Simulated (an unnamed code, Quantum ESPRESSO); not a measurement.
**K2Se (Fm-3m): what goes wrong in a phonon run**

What do faulty inputs do to a phonon run on K2Se (Fm-3m)?

Method: DFT LDA, scalar-relativistic, plane waves, PseudoDojo norm-conserving pseudopotentials, in Quantum ESPRESSO 7.5.

## Step 1: Starting point

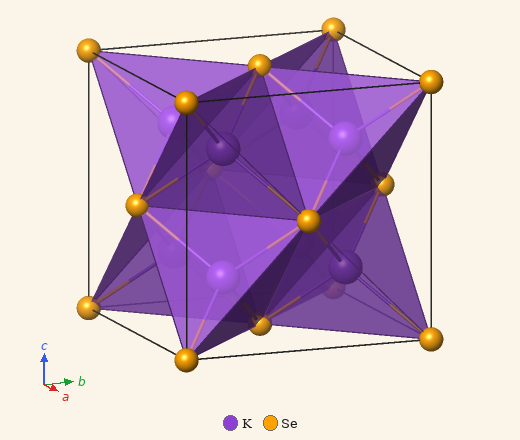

Start, viewed slightly off an axis; potassium purple, selenium orange. This picture shows the conventional cell, with its axes. Some periodic images of atoms are drawn too.

Coordinates:

```cif
data_structure
_symmetry_space_group_name_H-M 'P 1'
_symmetry_Int_Tables_number 1
_cell_length_a 5.2687
_cell_length_b 5.2687
_cell_length_c 5.2687
_cell_angle_alpha 60.000
_cell_angle_beta 60.000
_cell_angle_gamma 60.000
_cell_volume 103.42
loop_
_atom_site_label
_atom_site_type_symbol
_atom_site_fract_x
_atom_site_fract_y
_atom_site_fract_z
_atom_site_occupancy
K1 K 0.75000 0.75000 0.75000 1
K2 K 0.25000 0.25000 0.25000 1
Se3 Se 0.00000 0.00000 0.00000 1
```

## Step 2: Self-consistent run for the response

The response is built on this ground state, so it is converged far tighter than an energy would need. With a gap, occupations are fixed, which also allows the response to an electric field.

Contents of scf.in:

```
 &control
    calculation='scf',
    prefix='x',
    outdir='./tmp',
    pseudo_dir='./pseudo',
    tprnfor=.true.,
    tstress=.true.,
 /
 &system
    ibrav=0,
    nat=3,
    ntyp=2,
    ecutwfc=78.0,
    occupations='fixed',
    nbnd=19,
 /
 &electrons
    conv_thr=1.0d-12,
    mixing_beta=0.7,
    electron_maxstep=100,
 /
ATOMIC_SPECIES
 K      39.0983  K.upf
 Se     78.9710  Se.upf
CELL_PARAMETERS angstrom
    -3.725547025    0.000000000    3.725547025
     0.000000000    3.725547025    3.725547025
    -3.725547025    3.725547025    0.000000000
ATOMIC_POSITIONS crystal
 K      0.750000000   0.750000000   0.750000000
 K      0.250000000   0.250000000   0.250000000
 Se     0.000000000   0.000000000   0.000000000
K_POINTS automatic
 6 6 6 0 0 0
```

Command:

```sh
OMP_NUM_THREADS=1 mpirun -n 4 pw.x -nk 4 -in scf.in > scf.out
```

The program printed:

```text
[banners, grids, parts of the stress and lines that vanish by symmetry left out]
Program PWSCF v.7.5
     Message from routine setup:
     using ibrav=0 with symmetry is DISCOURAGED, use correct ibrav instead
[...]
kinetic-energy cutoff     =      78.0000  Ry
     charge density cutoff     =     312.0000  Ry
     scf convergence threshold =      1.0E-12
[...]
Exchange-correlation= SLA  PW   NOGX NOGC
                           (   1   4   0   0   0   0   0)
[...]
48 Sym. Ops., with inversion, found
[...]
number of k points=    16
[...]
End of self-consistent calculation
[...]
highest occupied, lowest unoccupied level (ev):     3.3214    5.3968
!    total energy              =    -362.29578431 Ry
[...]
convergence has been achieved in  13 iterations
[...]
atom    1 type  1   force =    -0.00000000    0.00000000   -0.00000000
     atom    2 type  1   force =    -0.00000000   -0.00000000    0.00000000
     atom    3 type  2   force =    -0.00000000   -0.00000000    0.00000000
     Total force =     0.000000     Total SCF correction =     0.000000
[...]
total   stress  (Ry/bohr**3)                   (kbar)     P=       -1.23
[...]
XML data file, charge density, pseudopotentials, collected wavefunctions

   JOB DONE.
```

Elapsed: 18 s, on 4 MPI ranks of Arm Neoverse V1, shared host.

Numbers from this step:

| Quantity | Value |
| --- | --- |
| volume per atom | 34.47 Å³ |
| pressure | -0.123 GPa |
| gap on the k-mesh | 2.075 eV |

The cell stands at -0.12 GPa, close enough for phonons.

## Step 3: Linear response at Γ

At q = 0 one unit cell holds all displacements; symmetry groups them into irreducible representations that are solved one by one. The response to a field gives ε∞ and the Born charges, which polar modes need.

Contents of ph.in:

```
phonons
 &inputph
    prefix='x',
    outdir='./tmp',
    fildyn='g.dyn',
    tr2_ph=1.0d-18,
    epsil=.true.,
 /
0.000000000 0.000000000 0.000000000
```

Command:

```sh
OMP_NUM_THREADS=1 mpirun -n 4 ph.x -nk 4 -in ph.in > ph.out
```

The program printed:

```text
[banners, grids, parts of the stress and lines that vanish by symmetry left out]
[banner, memory and clock lines left out]
Program PHONON v.7.5

     ./tmp/x.save/

     IMPORTANT: XC functional enforced from input :
     Exchange-correlation= PW
                           (   1   4   0   0   0   0   0)
     Any further DFT definition will be discarded
     Please, verify this is what you really want

     G-vector sticks info

     Reading collected, re-writing distributed wavefunctions in ./tmp/

     Number and degeneracy of irreps per q-point
       N         xq(1)         xq(2)         xq(3)   N irreps
       1   0.000000000   0.000000000   0.000000000       3
        3   3   3

     Calculation of q =    0.0000000   0.0000000   0.0000000

     phonons

     bravais-lattice index     =            0
     lattice parameter (alat)  =       9.9564  a.u.
     unit-cell volume          =     697.9057 (a.u.)^3
     number of atoms/cell      =            3
     number of atomic types    =            2
     kinetic-energy cut-off    =      78.0000  Ry
     charge density cut-off    =     312.0000  Ry
     convergence threshold     =      1.0E-18
     beta                      =       0.7000
     number of iterations used =            4
     Exchange-correlation= PW
                           (   1   4   0   0   0   0   0)

     celldm(1)=    9.95644  celldm(2)=    0.00000  celldm(3)=    0.00000
     celldm(4)=    0.00000  celldm(5)=    0.00000  celldm(6)=    0.00000

     crystal axes: (cart. coord. in units of alat)
               a(1) = ( -0.7071  0.0000  0.7071 )
               a(2) = (  0.0000  0.7071  0.7071 )
               a(3) = ( -0.7071  0.7071  0.0000 )

     reciprocal axes: (cart. coord. in units 2 pi/alat)
               b(1) = ( -0.7071 -0.7071  0.7071 )
               b(2) = (  0.7071  0.7071  0.7071 )
               b(3) = ( -0.7071  0.7071 -0.7071 )

     Atoms inside the unit cell:

     Cartesian axes

     site n.  atom      mass           positions (alat units)
        1  K      39.0983   tau(    1) = (   -1.06066    1.06066    1.06066  )
        2  K      39.0983   tau(    2) = (   -0.35355    0.35355    0.35355  )
        3  Se     78.9710   tau(    3) = (    0.00000    0.00000    0.00000  )

     Computing dynamical matrix for
                    q = (   0.0000000   0.0000000   0.0000000 )

     49 Sym.Ops. (with q -> -q+G )

     G cutoff =  783.4345  (  64767 G-vectors)     FFT grid: ( 60, 60, 60)
     number of k points=    16
                       cart. coord. in units 2pi/alat
        k(    1) = (   0.0000000   0.0000000   0.0000000), wk =   0.0092593
        k(    2) = (  -0.1178511   0.1178511  -0.1178511), wk =   0.0740741
        k(    3) = (  -0.2357023   0.2357023  -0.2357023), wk =   0.0740741
        [... further k-points left out ...]

     PseudoPot. # 1 for K  read from file:
     ./pseudo/K.upf
     Pseudo is Norm-conserving + core correction, Zval =  9.0
     Using radial grid of 2170 points,  6 beta functions with:
                l(1) =   0
                l(2) =   0
                l(3) =   1
                l(4) =   1
                l(5) =   2
                l(6) =   2

     PseudoPot. # 2 for Se read from file:
     ./pseudo/Se.upf
     Pseudo is Norm-conserving + core correction, Zval = 16.0
     Using radial grid of 1198 points,  6 beta functions with:
                l(1) =   0
                l(2) =   0
                l(3) =   1
                l(4) =   1
                l(5) =   2
                l(6) =   2

     Mode symmetry, O_h (m-3m)  point group:

     Electric field:
     Dielectric constant
     Born effective charges as d Force / d E

     Atomic displacements:
     There are    3 irreducible representations

     Representation     1      3 modes -  To be done

     Representation     2      3 modes -  To be done

     Representation     3      3 modes -  To be done

     Alpha used in Ewald sum =   2.8000

     Electric Fields Calculation

      thresh= 1.000E-02 alpha_mix =  0.700 |ddv_scf|^2 =  1.307E-07

      thresh= 3.615E-05 alpha_mix =  0.700 |ddv_scf|^2 =  2.066E-08

      thresh= 1.437E-05 alpha_mix =  0.700 |ddv_scf|^2 =  3.378E-10

      thresh= 1.838E-06 alpha_mix =  0.700 |ddv_scf|^2 =  1.657E-11

      thresh= 4.070E-07 alpha_mix =  0.700 |ddv_scf|^2 =  1.384E-12

      thresh= 1.176E-07 alpha_mix =  0.700 |ddv_scf|^2 =  1.033E-14

      thresh= 1.016E-08 alpha_mix =  0.700 |ddv_scf|^2 =  5.064E-16

      thresh= 2.250E-09 alpha_mix =  0.700 |ddv_scf|^2 =  1.448E-18

      thresh= 1.203E-10 alpha_mix =  0.700 |ddv_scf|^2 =  1.201E-19

     End of electric fields calculation

          Dielectric constant in cartesian axis

          (       3.441310501      -0.000000000      -0.000000000 )
          (       0.000000000       3.441310501      -0.000000000 )
          (      -0.000000000       0.000000000       3.441310501 )

          Effective charges (d Force / dE) in cartesian axis without acoustic sum rule applied (asr)

           atom    1  K     Mean Z*:        0.93005
      Ex  (        0.93005        0.00000       -0.00000 )
      Ey  (        0.00000        0.93005        0.00000 )
      Ez  (       -0.00000        0.00000        0.93005 )
           atom    2  K     Mean Z*:        0.93005
      Ex  (        0.93005       -0.00000       -0.00000 )
      Ey  (       -0.00000        0.93005        0.00000 )
      Ez  (       -0.00000        0.00000        0.93005 )
           atom    3  Se    Mean Z*:       -1.86197
      Ex  (       -1.86197        0.00000        0.00000 )
      Ey  (        0.00000       -1.86197        0.00000 )
      Ez  (       -0.00000        0.00000       -1.86197 )

          Effective charges Sum: Mean:       -0.00188
             -0.00188        0.00000       -0.00000
              0.00000       -0.00188        0.00000
             -0.00000        0.00000       -0.00188

          Effective charges (d Force / dE) in cartesian axis with asr applied:
           atom    1  K     Mean Z*:        0.93067
      E*x (        0.93067        0.00000       -0.00000 )
      E*y (        0.00000        0.93067        0.00000 )
      E*z (        0.00000        0.00000        0.93067 )
           atom    2  K     Mean Z*:        0.93067
      E*x (        0.93067       -0.00000       -0.00000 )
      E*y (       -0.00000        0.93067       -0.00000 )
      E*z (       -0.00000       -0.00000        0.93067 )
           atom    3  Se    Mean Z*:       -1.86134
      E*x (       -1.86134        0.00000        0.00000 )
      E*y (        0.00000       -1.86134       -0.00000 )
      E*z (        0.00000       -0.00000       -1.86134 )

     Representation #   1 modes #   1   2   3

     Self-consistent Calculation

      thresh= 1.000E-02 alpha_mix =  0.700 |ddv_scf|^2 =  2.217E-07

      thresh= 4.708E-05 alpha_mix =  0.700 |ddv_scf|^2 =  4.404E-08

      thresh= 2.099E-05 alpha_mix =  0.700 |ddv_scf|^2 =  2.157E-10

      thresh= 1.469E-06 alpha_mix =  0.700 |ddv_scf|^2 =  1.393E-12

      thresh= 1.180E-07 alpha_mix =  0.700 |ddv_scf|^2 =  9.366E-15

[...]
End of self-consistent calculation

     Convergence has been achieved

     Representation #   2 modes #   4   5   6

     Self-consistent Calculation

[...]
End of self-consistent calculation

     Convergence has been achieved

     Representation #   3 modes #   7   8   9

     Self-consistent Calculation

[...]
thresh= 3.501E-05 alpha_mix =  0.700 |ddv_scf|^2 =  2.255E-08

      thresh= 1.502E-05 alpha_mix =  0.700 |ddv_scf|^2 =  2.926E-10

      thresh= 1.711E-06 alpha_mix =  0.700 |ddv_scf|^2 =  1.781E-11

      thresh= 4.221E-07 alpha_mix =  0.700 |ddv_scf|^2 =  9.386E-14

      thresh= 3.064E-08 alpha_mix =  0.700 |ddv_scf|^2 =  3.238E-16

      thresh= 1.799E-09 alpha_mix =  0.700 |ddv_scf|^2 =  9.402E-18

      thresh= 3.066E-10 alpha_mix =  0.700 |ddv_scf|^2 =  4.766E-20

     End of self-consistent calculation

     Convergence has been achieved

     Number of q in the star =    1
     List of q in the star:
          1   0.000000000   0.000000000   0.000000000

          Dielectric constant in cartesian axis

          (       3.441310501      -0.000000000      -0.000000000 )
          (       0.000000000       3.441310501      -0.000000000 )
          (      -0.000000000       0.000000000       3.441310501 )

          Effective charges (d Force / dE) in cartesian axis without acoustic sum rule applied (asr)

           atom    1  K     Mean Z*:        0.93005
      Ex  (        0.93005        0.00000       -0.00000 )
      Ey  (        0.00000        0.93005        0.00000 )
      Ez  (       -0.00000        0.00000        0.93005 )
           atom    2  K     Mean Z*:        0.93005
      Ex  (        0.93005       -0.00000       -0.00000 )
      Ey  (       -0.00000        0.93005        0.00000 )
      Ez  (       -0.00000        0.00000        0.93005 )
           atom    3  Se    Mean Z*:       -1.86197
      Ex  (       -1.86197        0.00000        0.00000 )
      Ey  (        0.00000       -1.86197        0.00000 )
      Ez  (       -0.00000        0.00000       -1.86197 )

          Effective charges Sum: Mean:       -0.00188
             -0.00188        0.00000       -0.00000
              0.00000       -0.00188        0.00000
             -0.00000        0.00000       -0.00188

          Effective charges (d Force / dE) in cartesian axis with asr applied:
           atom    1  K     Mean Z*:        0.93067
      E*x (        0.93067        0.00000       -0.00000 )
      E*y (        0.00000        0.93067        0.00000 )
      E*z (        0.00000        0.00000        0.93067 )
           atom    2  K     Mean Z*:        0.93067
      E*x (        0.93067       -0.00000       -0.00000 )
      E*y (       -0.00000        0.93067       -0.00000 )
      E*z (       -0.00000       -0.00000        0.93067 )
           atom    3  Se    Mean Z*:       -1.86134
      E*x (       -1.86134        0.00000        0.00000 )
      E*y (        0.00000       -1.86134       -0.00000 )
      E*z (        0.00000       -0.00000       -1.86134 )

     Diagonalizing the dynamical matrix

     q = (    0.000000000   0.000000000   0.000000000 )

 **************************************************************************
     freq (    1) =      -0.078532 [THz] =      -2.619533 [cm-1]
     freq (    2) =      -0.078532 [THz] =      -2.619533 [cm-1]
     freq (    3) =      -0.078532 [THz] =      -2.619533 [cm-1]
     freq (    4) =       3.819795 [THz] =     127.414661 [cm-1]
     freq (    5) =       3.819795 [THz] =     127.414661 [cm-1]
     freq (    6) =       3.819795 [THz] =     127.414661 [cm-1]
     freq (    7) =       4.000865 [THz] =     133.454498 [cm-1]
     freq (    8) =       4.000865 [THz] =     133.454498 [cm-1]
     freq (    9) =       4.000865 [THz] =     133.454498 [cm-1]
 **************************************************************************

     Mode symmetry, O_h (m-3m)  point group:

     freq (   1-   3) =         -2.6  [cm-1]   --> T_1u G_15  G_4- I
     freq (   4-   6) =        127.4  [cm-1]   --> T_2g G_25' G_5+ R
     freq (   7-   9) =        133.5  [cm-1]   --> T_1u G_15  G_4- I
```

The job ended after 8.6 min (4 MPI ranks; 34 min of CPU time).

Numbers from this step:

```
miss of the charge sum rule                                       : 0.001870 e
largest acoustic frequency at the zone centre before the sum rule : -2.62 cm⁻¹
highest optical zone-centre mode (no LO-TO term)                  : 133.4 cm⁻¹
lowest optical zone-centre mode                                   : 127.4 cm⁻¹
mean high-frequency dielectric constant                           : 3.441
largest Born charge in size (third of the trace)                  : 1.862 e
```

Optical modes; normalised displacements of the dynamical-matrix file. Modes at Γ, with each element's share of the kinetic energy:

```
mode  frequency (cm⁻¹)  symmetry  K %  Se %
   1             127.4       T2g  100     0
   2             127.4       T2g  100     0
   3             127.4       T2g  100     0
   4             133.5       T1u   50    50
   5             133.5       T1u   50    50
   6             133.5       T1u   50    50
```

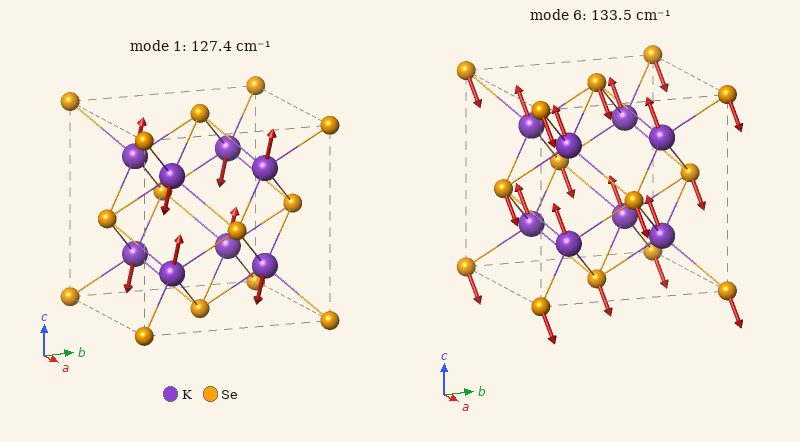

Displacement patterns of modes 1 and 6 at Γ; arrows are exaggerated. Some periodic images of atoms are drawn too.

Born charge (rows field, columns displacement), before the sum rule (e), principal values of the symmetric part by kind of site:

```csv
atom,atoms with these values,low,middle,high,mean
K1,2,0.93,0.93,0.93,0.93
Se3,1,-1.86,-1.86,-1.86,-1.86
```

In full for K1:

```
0.93 0.00 0.00
0.00 0.93 0.00
0.00 0.00 0.93
```

High-frequency dielectric tensor:

```
3.44 0.00 0.00
0.00 3.44 0.00
0.00 0.00 3.44
```

The acoustic modes at Γ come out as far as 2.6 cm⁻¹ from zero, where they should vanish, a small numerical error; the Born charges miss their sum rule by 0.0019 e, which is good.

## Step 4: Ground state: the stress asked of a hybrid functional under k-point pools

scf.in, as its differences from that of step 2:

```diff
@@ -13,2 +13,3 @@
     ecutwfc=78.0,
+    input_dft='pbe0',
     occupations='fixed',
@@ -17,5 +18,5 @@
  &electrons
-    conv_thr=1.0d-12,
+    conv_thr=1.0d-10,
     mixing_beta=0.7,
-    electron_maxstep=100,
+    electron_maxstep=60,
  /
@@ -33,2 +34,2 @@
 K_POINTS automatic
- 6 6 6 0 0 0
+ 2 2 2 0 0 0
```

Command:

```sh
OMP_NUM_THREADS=1 mpirun -n 4 pw.x -nk 2 -in scf.in > scf.out
```

The program printed:

```text
[banner, memory and clock lines left out]
Program PWSCF v.7.5

     IMPORTANT: XC functional enforced from input :
     Exchange-correlation= PBE0
                           (   6   4   8   4   0   0   0)
     EXX-fraction              =        0.25
     Any further DFT definition will be discarded
     Please, verify this is what you really want

     Message from routine setup :
     BEWARE: nonlinear core correction is not consistent with hybrid XC
     Message from routine setup:
     using ibrav=0 with symmetry is DISCOURAGED, use correct ibrav instead

 %%%%%%%%%%%%%%%%%%%%%%%%%%%%%%%%%%%%%%%%%%%%%%%%%%%%%%%%%%%%%%%%%%%%%%%%%%%%%%
     Error in routine setup (1):
     stress for hybrid functionals not available with pools
 %%%%%%%%%%%%%%%%%%%%%%%%%%%%%%%%%%%%%%%%%%%%%%%%%%%%%%%%%%%%%%%%%%%%%%%%%%%%%%

     stopping ...
[abort message of the MPI launcher left out]
[abort message of the MPI launcher left out]

```

The job ended after 0.55 s (4 MPI ranks).

The program refused the input: “Error in routine setup (1): stress for hybrid functionals not available with pools”.

The fault: the stress asked of a hybrid functional under k-point pools.

Without stress or pools pw.x would run, but ph.x has no response for exact exchange either; displaced cells are the way.

## Step 5: Ground state: one k-point

scf.in, as its differences from that of step 4:

```diff
@@ -13,3 +13,2 @@
     ecutwfc=78.0,
-    input_dft='pbe0',
     occupations='fixed',
@@ -34,2 +33,2 @@
 K_POINTS automatic
- 2 2 2 0 0 0
+ 1 1 1 0 0 0
```

Command:

```sh
OMP_NUM_THREADS=1 mpirun -n 4 pw.x -nk 1 -in scf.in > scf.out
```

The program printed:

```text
[banners, grids, parts of the stress and lines that vanish by symmetry left out]
[banner, memory and clock lines left out]
Program PWSCF v.7.5

[...]
kinetic-energy cutoff     =      78.0000  Ry
     charge density cutoff     =     312.0000  Ry
     scf convergence threshold =      1.0E-10
[...]
Exchange-correlation= SLA  PW   NOGX NOGC
                           (   1   4   0   0   0   0   0)
[...]
48 Sym. Ops., with inversion, found
[...]
number of k points=     1
[...]
End of self-consistent calculation
[...]
highest occupied, lowest unoccupied level (ev):     3.3351    5.5259
!    total energy              =    -362.26281794 Ry
[...]
convergence has been achieved in  13 iterations
[...]
atom    1 type  1   force =     0.00000000    0.00000000   -0.00000000
     atom    2 type  1   force =    -0.00000000   -0.00000000    0.00000000
     atom    3 type  2   force =     0.00000000   -0.00000000    0.00000000
     Total force =     0.000000     Total SCF correction =     0.000000
[...]
total   stress  (Ry/bohr**3)                   (kbar)     P=      -52.07
[...]
XML data file, charge density, pseudopotentials, collected wavefunctions
```

It took 2.1 s on 4 MPI ranks; 8.1 s of CPU time.

The program raised no error, yet the settings are not those of a careful run.

The fault: one k-point; the pressure is -5.207 GPa against -0.123 GPa in the sound run.

One point can't stand for the zone of a small cell; the mesh has to be converged.

(Part 1 of 2 ends here.)

[Host names and launcher messages were left out of these logs when they were recorded.]

[Logs are printed without paths, hosts, clocks, repeated set-up lines and the standing remarks that a program may print on its own settings, such as how far it seeks lower states.]

[Hosts, paths, dates, database ids (printed as entryN), source tags and the programs' standing remarks are cut or masked in the printed files.]
